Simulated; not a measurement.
# Vibrational modes of WS₂

Tungstenite (WS₂) in the hexagonal space group P6₃/mmc. The arrows show how the atoms move in three of the vibrations at the zone centre; half a period later all arrows turn round. Modes computed with PBEsol by linear response (a plane-wave cutoff of 420 eV and 9 × 9 × 2 k-points).

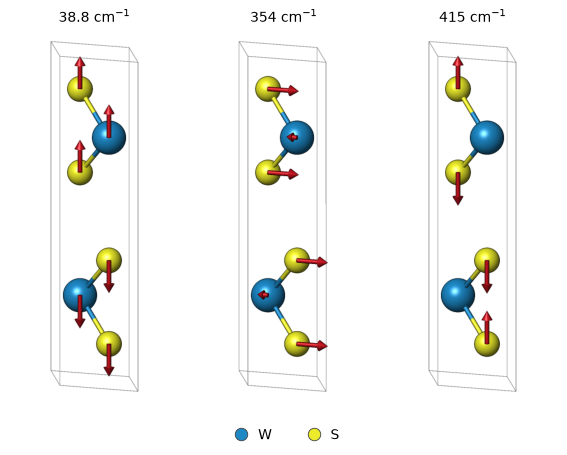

- The mode at 38.8 cm⁻¹: W has 75 % of the kinetic energy. It absorbs no infrared light.
- The mode at 354 cm⁻¹ is twofold, so the motion can also point elsewhere; in it S has 74 % of the kinetic energy. It absorbs infrared light.
- The mode at 415 cm⁻¹: only S atoms move. It absorbs no infrared light.
- For polar vibrations these are the transverse frequencies; the longitudinal partner, which the crystal's own electric field lifts, lies higher.

Its layers are held together partly by dispersion forces, which PBEsol leaves out, so spacings and soft modes between them are uncertain.

Cost of the run (DFPT phonons, PBEsol, WS2, 6 atoms, k-mesh 9×9×2, cutoff 420 eV): 62 s of wall time on 8 threads of Intel Xeon at 2.70GHz, shared host.
